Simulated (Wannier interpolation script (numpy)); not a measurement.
# Spin Hall conductivity of Tc by two programs

Tc (space group Fm3̄m, No. 225), with a = 3.900 Å. The same cell went through two programs with PBE and spin–orbit coupling: the unnamed code with PAW potentials and a cutoff of 500 eV, Quantum ESPRESSO with norm-conserving potentials and 966 eV. Both sets of Wannier functions (6 × 6 × 6 k-points) were summed by one script, so the plot compares the states and their Wannier functions, not the sum. Here σ^z_xy means spin along z carried along x by a field along y, in units of (ħ/e) S/cm; papers that use ħ/2e print twice the number.

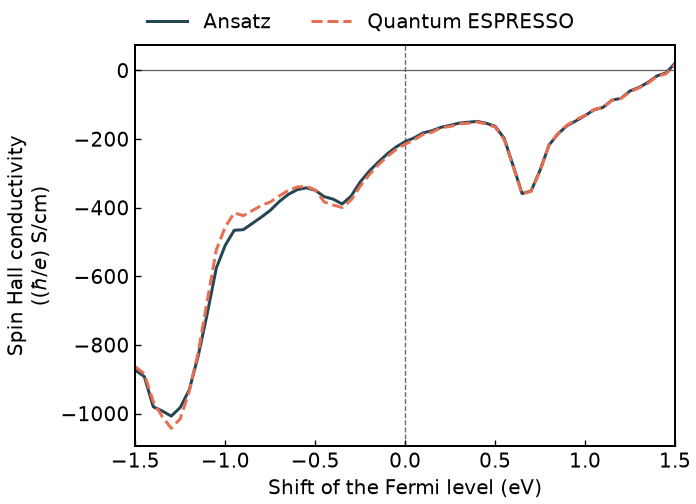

At the Fermi level the spin Hall conductivity σ^z_xy is −207 with the unnamed code and −215 (ħ/e) S/cm with Quantum ESPRESSO. Over the range shown the curves lie at most 53 (ħ/e) S/cm apart, at −1.00 eV, or 5 % of the largest value. The sum holds the intrinsic contribution only, without scattering. This is not the usual form of Tc, which has the space group P6₃/mmc.

Unless a measurement is named, the values are calculated.

Wall times in the study that this comes from, which may hold more runs than are used here (PBE, spin-orbit, Tc, 1 atom), on shared hosts:

| program | run | k-mesh | cutoff | hardware | wall time |
| --- | --- | --- | --- | --- | --- |
| Wannier interpolation script | sums over meshes up to 138×138×138 | 6×6×6 | 500 eV | 2 threads of Arm Neoverse V2 | 52 s |
| Quantum ESPRESSO's pw.x | SCF | 9×9×9 | 966 eV | 2 MPI ranks of Arm Neoverse V2 | 11 s |
| Quantum ESPRESSO's pw.x | states at fixed density | 6×6×6 | 966 eV | 2 MPI ranks of Arm Neoverse V2 | 1.7 min |
| Wannier interpolation script | sums over meshes up to 138×138×138 | 6×6×6 | 966 eV | 2 threads of Arm Neoverse V2 | 49 s |

Each time is that of one step. Some steps read the files of earlier runs, which need not all be listed here.
